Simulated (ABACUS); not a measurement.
# Ge (Germanium) (Fd-3m) in ABACUS: settings compared

The runs below take Ge (Germanium) through single point, relaxation of cell and atoms, with PBE, SCAN.

Program: ABACUS 3.10.1. These are calculated values, not measurements. Logs are shortened: lines on timing, memory, paths and dates and some standing lists are left out, and cuts for length are marked.

**Experimental background.**

“Electronic and optical properties of SixGe1-x-ySny alloys lattice-matched to Ge”, 2021, arxiv:2109.02782 reports, for a bulk crystal of Ge at 293 K: band gap 0.666 eV (indirect).

How close the calculation comes is told below.

### 1 The crystal as given

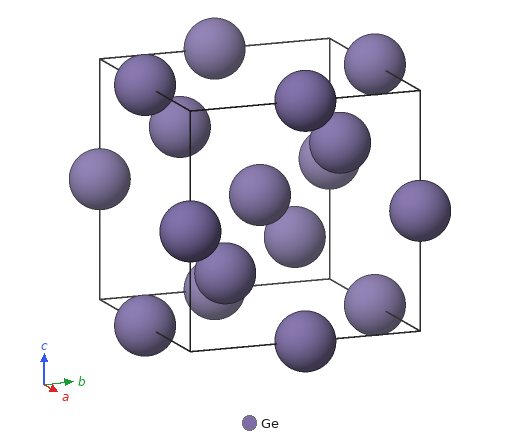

The structure, seen slightly off an axis (germanium purple).

### 2 Single point, PBE

run_abacus.py reads:

```python
"""ABACUS run from a structure file: ASE reads it, the script writes STRU, KPT and INPUT."""
import re
import subprocess
from ase.io import read
from ase.units import Bohr

atoms = read("POSCAR")
atoms = atoms[(-atoms.numbers).argsort(kind="stable")]  # ABACUS lists atoms element by element
pseudo = {'Ge': 'Ge.upf'}
orbital = {'Ge': 'Ge_confined-atom_7au_2s2p1d.orb'}
magmoms = None
kmesh = [7, 7, 7]
params = {
    'suffix': 'Ge',
    'calculation': 'scf',
    'basis_type': 'lcao',
    'pseudo_dir': './',
    'orbital_dir': './',
    'symmetry': 1,
    'dft_functional': 'pbe',
    'ecutwfc': 124,
    'pseudo_rcut': 10,
    'nspin': 1,
    'nbands': 26,
    'ks_solver': 'genelpa',
    'smearing_method': 'fd',
    'smearing_sigma': 0.00367493,
    'scf_thr': 1e-07,
    'scf_nmax': 100,
    'mixing_type': 'broyden',
    'mixing_beta': 0.7,
    'cal_force': 1,
    'cal_stress': 1,
    'out_mul': 1,
    'out_chg': 1,
}

symbols = atoms.get_chemical_symbols()
elements = list(dict.fromkeys(symbols))
lines = ["ATOMIC_SPECIES"] + [f"{e} {atoms.get_masses()[symbols.index(e)]:.4f} {pseudo[e]}" for e in elements]
if orbital:
    lines += ["", "NUMERICAL_ORBITAL"] + [orbital[e] for e in elements]
lines += ["", "LATTICE_CONSTANT", f"{1 / Bohr:.10f}", "", "LATTICE_VECTORS"]
lines += [" ".join(f"{x:.10f}" for x in v) for v in atoms.cell]
lines += ["", "ATOMIC_POSITIONS", "Direct"]
for e in elements:
    lines += ["", e, "0.0", str(symbols.count(e))]
    for i, p in enumerate(atoms.get_scaled_positions(wrap=False)):
        if symbols[i] == e:
            mag = "" if magmoms is None else " mag " + " ".join(str(x) for x in (magmoms[i] if isinstance(magmoms[i], list) else [magmoms[i]]))
            lines.append(" ".join(f"{x:.10f}" for x in p) + " 1 1 1" + mag)
open("STRU", "w").write("\n".join(lines) + "\n")
open("KPT", "w").write("K_POINTS\n0\nGamma\n%d %d %d 0 0 0\n" % tuple(kmesh))
open("INPUT", "w").write("INPUT_PARAMETERS\n" + "".join(f"{k:<20s}{v}\n" for k, v in params.items()))

done = subprocess.run(['mpirun', '-np', '4', 'abacus'])
if done.returncode:
    raise SystemExit(done.returncode)
log = open("OUT.Ge/running_scf.log").read()
print("final energy (eV):", re.findall(r"FINAL_ETOT_IS (\S+)", log))
```

POSCAR reads:

```
Ge
1.0
    0.0000000000      2.8289100000      2.8289100000
    2.8289100000      0.0000000000      2.8289100000
    2.8289100000      2.8289100000      0.0000000000
Ge
2
Direct
    0.7500000000      0.7500000000      0.7500000000
    0.5000000000      0.5000000000      0.5000000000
```

Potentials or basis: PseudoDojo NC SR 0.5 PBE stringent, SZ LCAO (the cutoffs set its grid).

On the command line:

```console
$ OMP_NUM_THREADS=1 python run_abacus.py > log
```

running log:

```text
ABACUS v3.10.1

               Atomic-orbital Based Ab-initio Computation at UStc

 ------------------------------------------------------------------------------------

 READING GENERAL INFORMATION
                           global_out_dir = OUT.Ge/
                           global_in_card = INPUT
                               pseudo_dir = ./
                              orbital_dir = ./
                                    DSIZE = 4
                                    GSIZE = 1

 READING UNITCELL INFORMATION
                                    ntype = 1
                  lattice constant (Bohr) = 1.88973
              lattice constant (Angstrom) = 1

 READING ATOM TYPE 1
                               atom label = Ge
                      L=0, number of zeta = 2
                      L=1, number of zeta = 2
                      L=2, number of zeta = 1
             number of atom for this type = 2

                        TOTAL ATOM NUMBER = 2
DIRECT COORDINATES
    atom                   x                   y                   z     mag                  vx                  vy                  vz
taud_Ge1            0.7500000000        0.7500000000        0.7500000000  0.0000        0.0000000000        0.0000000000        0.0000000000
taud_Ge2            0.5000000000        0.5000000000        0.5000000000  0.0000        0.0000000000        0.0000000000        0.0000000000

                          Volume (Bohr^3) = 305.551
                             Volume (A^3) = 45.278

 Lattice vectors: (Cartesian coordinate: in unit of a_0)
                   +0            +2.82891            +2.82891
             +2.82891                  +0            +2.82891
             +2.82891            +2.82891                  +0
 Reciprocal vectors: (Cartesian coordinate: in unit of 2 pi/a_0)
            -0.176747           +0.176747           +0.176747
            +0.176747           -0.176747           +0.176747
            +0.176747           +0.176747           -0.176747
 The esolver type has been set to : ksdft_lcao

                PAO radial cut off (Bohr) = 10

 Read in pseudopotential file is Ge.upf
                     pseudopotential type = NC
          exchange-correlation functional = PBE
                 nonlocal core correction = 1
                        valence electrons = 22
                                     lmax = 2
                           number of zeta = 5
                     number of projectors = 6
                           L of projector = 0
                           L of projector = 0
                           L of projector = 1
                           L of projector = 1
                           L of projector = 2
                           L of projector = 2
     initial pseudo atomic orbital number = 26

 SETUP THE ELECTRONS NUMBER
            electron number of element Ge = 22
      total electron number of element Ge = 44
            AUTOSET number of electrons:  = 44
                           occupied bands = 22
                                   NLOCAL = 26
                                   NBANDS = 26
                                   NBANDS = 26
                                   NLOCAL = 26

%%%%%%%%%%%%%%%%%%%%%%%%%%%%%%%%%%%%%%%%%%%%%%%%%%%%%%%%%%%%%%%%%%%%%%%%%%%%%%%%%%%%%%%%%%%%%%%%%%%%%%%%%%
 Warning: the number of valence electrons in pseudopotential > 4 for Ge: [Ar] 3d10 4s2 4p2
 Pseudopotentials with additional electrons can yield (more) accurate outcomes, but may be less efficient.
 If you're confident that your chosen pseudopotential is appropriate, you can safely ignore this warning.
%%%%%%%%%%%%%%%%%%%%%%%%%%%%%%%%%%%%%%%%%%%%%%%%%%%%%%%%%%%%%%%%%%%%%%%%%%%%%%%%%%%%%%%%%%%%%%%%%%%%%%%%%%

 SETUP THE PLANE WAVE BASIS
 energy cutoff for charge/potential (unit:Ry) = 496
            fft grid for charge/potential = [ 54, 54, 54 ]
                        fft grid division = [ 2, 2, 2 ]
        big fft grid for charge/potential = [ 27, 27, 27 ]
                                     nbxx = 5103
                                     nrxx = 40824

 SETUP PLANE WAVES FOR CHARGE/POTENTIAL
                    number of plane waves = 57001
                         number of sticks = 1945

 PARALLEL PW FOR CHARGE/POTENTIAL
     PROC   COLUMNS(POT)             PW
        1            486          14249
        2            486          14249
        3            486          14249
        4            487          14254
 --------------- sum -------------------
        4           1945          57001
                            number of |g| = 479
                                  max |g| = 44.8284
[... 38 lines left out ...]
                                       C6 = 0
                                       S1 = 6
                                       S3 = 0
                                       S4 = 6
                                       S6 = 0
                              POINT GROUP = T_d
               POINT GROUP IN SPACE GROUP = O_h

 SETUP K-POINTS
                                    nspin = 1
                   Input type of k points = Monkhorst-Pack(Gamma)
                                   nkstot = 343
                       right hand lattice = 1
(for reciprocal lattice: )
[... 8 lines left out ...]
                       right hand lattice = 1
                        ROTATION MATRICES = 48
                               nkstot_ibz = 20
K-POINTS REDUCTION ACCORDING TO SYMMETRY
     IBZ    DIRECT_X    DIRECT_Y    DIRECT_Z  WEIGHT  ibz2bz
       1  0.00000000  0.00000000  0.00000000  0.0029       0
       2  0.14285714  0.14285714  0.14285714  0.0233       1
       3  0.28571429  0.28571429  0.28571429  0.0233       2
       4  0.42857143  0.42857143  0.42857143  0.0233       3
       5  0.14285714  0.14285714  0.00000000  0.0175       8
       6  0.28571429  0.14285714  0.28571429  0.0700       9
[... 12 lines left out ...]
      19 -0.42857143  0.42857143  0.14285714  0.0700      74
      20 -0.28571429  0.42857143  0.28571429  0.0700      75

                               nkstot now = 20
[... K-POINTS DIRECT COORDINATES: 20 rows ...]

           k-point number in this process = 20
       minimum distributed K point number = 20
[... stars of the k points ...]

[... K-POINTS CARTESIAN COORDINATES: 20 rows ...]

[... K-POINTS DIRECT COORDINATES: 20 rows ...]

 SETUP PLANE WAVES FOR WAVE FUNCTIONS
     energy cutoff for wavefunc (unit:Ry) = 124
              fft grid for wave functions = [ 54, 54, 54 ]
                    number of plane waves = 8801
                         number of sticks = 559

 PARALLEL PW FOR WAVE FUNCTIONS
     PROC   COLUMNS(POT)             PW
        1            140           2201
        2            140           2201
        3            140           2201
        4            139           2198
 --------------- sum -------------------
        4            559           8801

 SET NONLOCAL PSEUDOPOTENTIAL PROJECTORS
 max number of nonlocal projetors among all species is 6

 -------------------------------------------
 SELF-CONSISTENT
 -------------------------------------------

 SETUP SEARCHING RADIUS FOR PROGRAM TO SEARCH ADJACENT ATOMS
                  longest orb rcut (Bohr) = 7
   longest nonlocal projector rcut (Bohr) = 1.54
                     search radius (Bohr) = 17.1
              searching radius is (Bohr)) = 17.1
         searching radius unit is (Bohr)) = 1.89
                         PeriodicBoundary = 1
                        Radius(unit:lat0) = 9.04
                                   glayer = [ 4, 4, 4 ]
                             glayer_minus = [ 3, 3, 3 ]

Find the coordinate range of the input atom(unit:lat0).
                                  min_tau = [ -14.1, -14.1, -14.1 ]
                                  max_tau = [ 21.2, 21.2, 21.2 ]
                                BoxNumber = [ 7, 7, 7 ]

 SETUP EXTENDED REAL SPACE GRID FOR GRID INTEGRATION
                          real space grid = [ 54, 54, 54 ]
                 big cell numbers in grid = [ 27, 27, 27 ]
             meshcell numbers in big cell = [ 2, 2, 2 ]
                        extended fft grid = [ 31, 31, 31 ]
                dimension of extened grid = [ 90, 90, 90 ]
                            UnitCellTotal = 125
              Atom number in sub-FFT-grid = 2
    Local orbitals number in sub-FFT-grid = 26
                                ParaV.nnr = 8371
                                 init_chg = atomic

 LCAO ALGORITHM --------------- ION=   1  ELEC=   1--------------------------------

 Density error is 0.0154452169826
----------------------------------------------------------
     Energy           Rydberg                 eV
----------------------------------------------------------
 E_KohnSham     -1118.4770357581     -15217.6607684596
 E_Harris       -1120.4373783464     -15244.3325976928
 E_Fermi        0.7575990527         10.3076639166
----------------------------------------------------------
[... 58 lines left out ...]
 Density error is 1.06198280626e-08
----------------------------------------------------------
     Energy           Rydberg                 eV
----------------------------------------------------------
 E_KohnSham     -1118.4771362948     -15217.6621363320
 E_KS(sigma->0) -1118.4771153710     -15217.6618516486
 E_Harris       -1118.4771351108     -15217.6621202228
 E_band         -154.4062216137      -2100.8044205964
 E_one_elec     -1011.0997309658     -13756.7175874023
 E_Hartree      490.4120926094       6672.3988275914
 E_xc           -110.0835024704      -1497.7628893946
 E_Ewald        -487.7059536203      -6635.5799177597
 E_entropy(-TS) -0.0000418477        -0.0005693667
 E_descf        0.0000000000         0.0000000000
 E_exx          0.0000000000         0.0000000000
 E_Fermi        0.7533144190         10.2493684844
----------------------------------------------------------

 charge density convergence is achieved
 final etot is -15217.662136 eV
 EFERMI = 10.249368484 eV

 STATE ENERGY(eV) AND OCCUPATIONS    NSPIN == 1
 1/20 kpoint (Cartesian) = 0.0000 0.0000 0.0000 (1794 pws)
       1       -154.360     0.00583090
       2       -154.357     0.00583090
       3       -101.446     0.00583090
       4       -101.446     0.00583090
       5       -101.446     0.00583090
       6       -101.438     0.00583090
[... 158 lines left out ...]
      25        15.9565    3.75630e-51
      26        16.8151    1.30738e-58

[... levels at 14 further k points ...]

 correction force for each atom along direction 1 is -5.08211e-07
 correction force for each atom along direction 2 is -1.66799e-07
 correction force for each atom along direction 3 is -1.87417e-07
------------------------------------------------------------------------------------------
 TOTAL-FORCE (eV/Angstrom)
------------------------------------------------------------------------------------------
                       Ge1         0.0000000000         0.0000000000         0.0000000000
                       Ge2         0.0000000000         0.0000000000         0.0000000000
------------------------------------------------------------------------------------------

----------------------------------------------------------------
 TOTAL-STRESS (KBAR)
----------------------------------------------------------------
        86.2544833396        -0.0000000000         0.0000000000
        -0.0000000000        86.2544833396         0.0000000000
        -0.0000000000         0.0000000000        86.2544833396
----------------------------------------------------------------
 TOTAL-PRESSURE: 86.254483 KBAR

 --------------------------------------------
 !FINAL_ETOT_IS -15217.6621363319554803 eV
 --------------------------------------------
```

Run time: 3.3 s. Hardware: 4 MPI ranks of Intel Xeon Platinum 8488C (Sapphire Rapids), shared host; peak memory 0.36 GiB.

The run converged, but some of its settings lie outside the range that counts as converged, so its numbers aren't taken as properties of the crystal.

Results:

```yaml
Free_energy: -15217.6621 eV
Pressure: 8.6 GPa
Band_gap_on_the_k_mesh: none (metal or under the smearing width)
```

Caveat: the atomic orbitals were generated for these runs and aren't a published set; the basis of atomic orbitals isn't converged, which shifts pressures, moduli and gaps.

### 3 Relaxation of cell and atoms, PBE

INPUT reads:

```
INPUT_PARAMETERS
suffix              Ge
calculation         cell-relax
basis_type          lcao
pseudo_dir          ./
orbital_dir         ./
symmetry            1
dft_functional      pbe
ecutwfc             124
pseudo_rcut         10
nspin               1
nbands              26
ks_solver           genelpa
smearing_method     fd
smearing_sigma      0.00367493
scf_thr             1e-07
scf_nmax            100
mixing_type         broyden
mixing_beta         0.7
cal_force           1
cal_stress          1
out_mul             1
relax_nmax          60
force_thr_ev        0.005
relax_method        cg
out_stru            1
stress_thr          1
```

STRU reads:

```
ATOMIC_SPECIES
Ge 72.6300 Ge.upf

NUMERICAL_ORBITAL
Ge_confined-atom_7au_2s2p1d.orb

LATTICE_CONSTANT
1.8897261246

LATTICE_VECTORS
0.0000000000 2.8289100000 2.8289100000
2.8289100000 0.0000000000 2.8289100000
2.8289100000 2.8289100000 0.0000000000

ATOMIC_POSITIONS
Cartesian

Ge
0.0
2
4.2433650000 4.2433650000 4.2433650000 1 1 1
2.8289100000 2.8289100000 2.8289100000 1 1 1
```

KPT reads:

```
K_POINTS
0
Gamma
7 7 7 0 0 0
```

Potentials or basis: PseudoDojo NC SR 0.5 PBE stringent, SZ LCAO (the cutoffs set its grid).

On the command line:

```console
$ OMP_NUM_THREADS=1 mpirun -np 4 abacus > log
```

Wall time 6.2 s (4 MPI ranks of Intel Xeon Platinum 8488C (Sapphire Rapids), shared host); peak memory 0.4 GiB.

The run converged, but some of its settings lie outside the range that counts as converged, so its numbers aren't taken as properties of the crystal.

What came out:

* Free energy: -15217.8197 eV
* Relaxed volume: 25.97 Å³/atom
* Relaxed cell: a = 4.188 Å, b = 4.188 Å, c = 4.188 Å, α = 60.00°, β = 60.00°, γ = 60.00°
* Space group after relaxing: Fd-3m (No. 227)
* Energy gained by relaxing: 78.8 meV/atom
* Ionic steps: 3
* Pressure after relaxing: 0.1 GPa

Caveat: the atomic orbitals were generated for these runs and aren't a published set; the volume moved by +15 % from the deposited cell, more than functionals usually miss; the basis of atomic orbitals isn't converged, which shifts pressures, moduli and gaps.

(Part 1 of 2 ends here.)
